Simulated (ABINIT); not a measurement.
# MgF2 (Sellaite): Bethe-Salpeter spectra with ABINIT, part 3 of 3

Aim: the absorption spectrum of MgF2 (Sellaite) with electron-hole interaction, and what each part of the kernel does.

ABINIT 10.8.3; PBE and many-body steps on it, plane waves. Known limits of the many-body steps: not at the basis limit; coarse k mesh; bindings not settled in the k mesh.

So far. Step 11 (Empty states on the mesh, 4×4×6 mesh, 42 bands): On this mesh the gap is 7.299 eV.

## Step 13: Negative scissors

Level of this step: Bethe-Salpeter equation on PBE with a scissors shift, plane waves, norm-conserving pseudopotentials (ABINIT).

The input, run.abi:

```
acell 3*1.0 Angstrom
rprim 
  4.625000000000 0.000000000000 0.000000000000
  0.000000000000 4.625000000000 0.000000000000
  0.000000000000 0.000000000000 3.052000000000
ntypat 2
znucl 12 9
natom 6
typat 1 1 2 2 2 2
xred 
  0.000000000000 0.000000000000 0.000000000000
  0.500000000000 0.500000000000 0.500000000000
  0.303000000000 0.303000000000 0.000000000000
  0.197000000000 0.803000000000 0.500000000000
  0.697000000000 0.697000000000 0.000000000000
  0.803000000000 0.197000000000 0.500000000000
pp_dirpath "pseudos"
pseudos "Mg.upf, F.upf"
ecut 38
ngkpt 4 4 4
nshiftk 1
shiftk 0 0 0
kptopt 1
chksymbreak 0
istwfk *1
occopt 1
irdwfk 1
optdriver 99
bs_calctype 1
mbpt_sciss -3.0 eV
bs_loband 21
nband 26
bs_exchange_term 1
bs_coulomb_term 11
bs_coupling 0
bs_algorithm 1
bs_freq_mesh 0 7 0.05 eV
zcut 0.15 eV
ecuteps 3.6
ecutwfn 19
inclvkb 2
irdscr 1
indata_prefix "in"
outdata_prefix "out"
tmpdata_prefix "tmp"
```

Command:

```console
$ OMP_NUM_THREADS=1 mpirun -n 4 abinit run.abi > log
```

Numbers of over 12 decimals in the logs are rounded to 6 here.

The program printed:

```text
.Version 10.8.3 of ABINIT. v10.8.2 released Aug 2026.

 Symmetries : space group P4_2/m n m (#136); Bravais tP (primitive tetrag.)
[... echo of the input left out ...]
== DATASET  1 ==================================================================
-   mpi_nproc: 4, omp_nthreads: 1 (-1 if OMP is not activated)

--- !DatasetInfo
iteration_state: {dtset: 1, }
dimensions: {natom: 6, nkpt: 18, mband: 26, nsppol: 1, nspinor: 1, nspden: 1, mpw: 1756, }
cutoff_energies: {ecut:  19.0, pawecutdg:  -1.0, }
electrons: {nelect:   4.80000000E+01, charge:   0.00000000E+00, occopt:   1.00000000E+00, tsmear:   1.00000000E-02, }

 Exciton: Calculation of dielectric properties by solving the Bethe-Salpeter equation
 in frequency domain and reciprocal space on a transitions basis set.
 Based on a program developed by L. Reining, V. Olevano, F. Sottile,
 S. Albrecht, and G. Onida. Incorporated in ABINIT by M. Giantomassi.

.Using double precision arithmetic ; gwpc =  8

[... cell and pseudopotentials left out ...]
--------------------------------------------------------------------------------

 ==== K-mesh for the wavefunctions ====
 Number of points in the irreducible wedge :    18
[... list of points left out ...]
 Together with 16 symmetry operations and time-reversal symmetry
 yields    64 points in the full Brillouin Zone.

 ==== Q-mesh for the screening function ====
 Number of points in the irreducible wedge :    18
[... list of points left out ...]
 Together with 16 symmetry operations and time-reversal symmetry
 yields    64 points in the full Brillouin Zone.

 vcoul_init : cutoff-mode = AUXILIARY_FUNCTION
 q-points for optical limit:   1
     1)      0.000010    0.000020    0.000030
 setmesh: FFT mesh size selected  =    30x   30x   20
[...]
average of density, n =  0.108634
 r_s =    1.3001
 omega_plasma =   31.7935 [eV]

. Writing resonant excitonic Hamiltonian on file out_BSR; file size=   0.00 [Gb].
 Direct diagonalization of the resonant excitonic Hamiltonian, Matrix size= 512
. Using LAPACK sequential version.
 Excitonic eigenvalues in eV up to n=   32
   2.52353   2.93981   2.94682   3.37032   3.53180   3.80687   3.80995   3.90800
   3.91440   3.98678   4.01506   4.06889   4.30380   4.42059   4.43551   4.45757
   4.46093   4.46511   4.46840   4.53293   4.55557   4.65409   4.67439   4.68341
   4.69792   4.76755   4.80884   4.81010   4.83886   4.84201   4.89164   4.96060

 First excitonic eigenvalue=    2.52 [eV]
 Last  excitonic eigenvalue=   11.00 [eV]

 GW  direct gap       4.15  0.00 [eV]
 EXC direct gap       2.52  0.00 [eV]
 EXC binding energy   1.63  0.00 [eV]

 Excitonic eigenvalues up to the GW energy gap [eV]
  1 (  2.52  0.00)
  2 (  2.94  0.00)
  3 (  2.95  0.00)
[...]
11 (  4.02  0.00)
 12 (  4.07  0.00)

 Macroscopic dielectric function:
 omega [eV] <KS_RPA_nlf>  <GW_RPA_nlf>  <BSE>
   0.0000   1.2314   0.0000   1.3282   0.0000   1.5585   0.0000
   0.0500   1.2314   0.0000   1.3282   0.0001   1.5586   0.0006
   0.1000   1.2314   0.0001   1.3282   0.0002   1.5589   0.0012
[...]
0.4000   1.2317   0.0003   1.3293   0.0008   1.5649   0.0050
   0.4500   1.2318   0.0003   1.3296   0.0009   1.5667   0.0056

 Writing KS-RPA macroscopic dielectric function without local fields to file: out_RPA_NLF_MDF
 Writing GW-RPA macroscopic dielectric function without local fields to file: out_GW_NLF_MDF
 Writing EXC Macroscopic dielectric function to file: out_EXC_MDF

== END DATASET(S) ==============================================================
================================================================================

 -outvars: echo values of variables after computation  --------
           etotal      0.0000000000E+00
            nband          26
             nkpt          18
          spgroup         136
 [... the other variables as echoed above ...]

 Calculation completed.
```

Elapsed: 17 s, on 4 MPI ranks of Intel Xeon Platinum 8259CL at 2.50GHz (Skylake/Cascade Lake), shared host; peak memory 0.54 GiB; 68 s of CPU time.

The run ended normally, though the input holds a fault or crude settings.

The fault put into this input: negative scissors.

## Step 14: The runs together

Times are wall times on 4 MPI ranks of Intel Xeon Platinum 8259CL at 2.50GHz (Skylake/Cascade Lake), shared host, good to a factor of about two.

```
                           run   mesh  transitions  broadening (eV)  direct gap (eV)  lowest state (eV)  binding (eV)  mesh cell's term (eV)  tallest peak (eV)  height     time
                      excitons  4×4×4         2304             0.15           11.303              9.614         1.689                  1.316              10.00    3.06  5.2 min
    triplet (no exchange term)  4×4×4         1536             0.15           11.303              9.604         1.699                  1.316                  -       -  2.1 min
           beyond Tamm-Dancoff  4×4×4         1152             0.15           11.303              9.650         1.653                  1.316              10.00    2.35  3.1 min
               model screening  4×4×4         2304             0.15           11.303                  -             -                  1.316              10.00    2.97  3.5 min
denser, shifted k mesh (4×4×6)  4×4×6         4608             0.15           11.451                  -             -                  1.150              10.00    4.25   14 min
denser, shifted k mesh (4×4×6)  4×4×6         4608             0.15           11.451                  -             -                  1.150              10.00    4.25   14 min
```

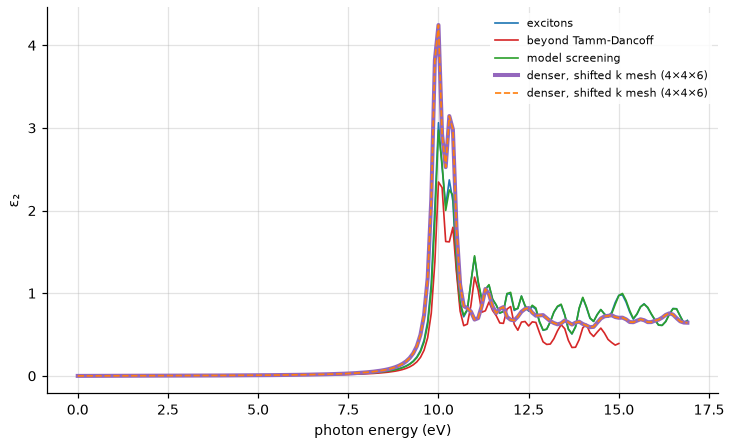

The spectra of the runs.

## Step 15: What came out

```json
{
 "excitons": "lowest state 9.614 eV (not settled in the k mesh)",
 "triplet (no exchange term)": "lowest state 9.604 eV (not settled in the k mesh)",
 "beyond Tamm-Dancoff": "lowest state 9.650 eV (not settled in the k mesh)",
 "model screening": "tallest peak 10.0 eV",
 "denser, shifted k mesh (4×4×6)": "tallest peak 10.0 eV"
}
```

**Reading.** On the 4×4×4 mesh the lowest exciton lies at 9.614 eV, 1.689 eV below the direct gap; one cell of the mesh carries a screened Coulomb term of 1.32 eV by a cubic estimate, rough for this lattice, so this binding is not shown settled. That state is dark or weak; the first strong one lies at 10.003 eV. Bindings below are those of the lowest state. Triplet (no exchange term), against «excitons (4×4×4)»: the lowest state moves by −0.010 eV (keys changed: bs_loband, nband, bs_exchange_term and bs_freq_mesh). Triplets are dark. Beyond Tamm-Dancoff, against «excitons (4×4×4)»: the lowest state moves by +0.036 eV (keys changed: nband, bs_coupling and bs_freq_mesh). Model screening, against «excitons (4×4×4)»: the tallest peak stays (keys changed: bs_coulomb_term, bs_algorithm, irdscr, mdf_epsinf, irdden, bs_haydock_niter and bs_haydock_tol). Denser, shifted k mesh (4×4×6), against «model screening (4×4×4)»: the tallest peak stays (keys changed: ngkpt, shiftk, kptopt, bs_loband, ecuteps and the band window). Denser, shifted k mesh (4×4×6), against «denser, shifted k mesh (4×4×6)»: the tallest peak stays. For «beyond Tamm-Dancoff» the program prints the energy to 0.01 eV alone, so further digits and smaller shifts mean nothing. A rigid shift treats all transitions alike. In the G0W0 table the openings from the upper filled bands to the empty bands at the same k run from +4.13 to +4.58 eV (median +4.56), where the shift is +4.15 eV, so peaks stand off by such differences. Lines within a few meV of each other can be one level split by numerical noise, or distinct levels. Screening is static and electronic alone, and only transitions inside the band window count. The 4×4×4 mesh is coarse for this cell, which bears on the long-range parts of exchange and screening.

[Paths, hosts, dates, memory and timing lines, banners, echoed tables and standing remarks are left out of the program output.]

[Logs are printed without paths, hosts, clocks, repeated set-up lines and the standing remarks that a program may print on its own settings, such as how far it seeks lower states.]

[Runs of the session that timed out or met a known fault of the program may be left out.]

[Hosts, paths, dates, database ids (printed as entryN), source tags and the programs' standing remarks are cut or masked in the printed files.]

[G0W0 gaps are taken among the corrected bands and points alone; a level outside them can change the order at an edge.]

[Where the unnamed code stands beside ABINIT at settings called matched, ABINIT's density can come from a denser mesh and the files from another edition; pairs whose starting gaps differed by over 0.03 eV were left out, so agreement reads better than it is.]
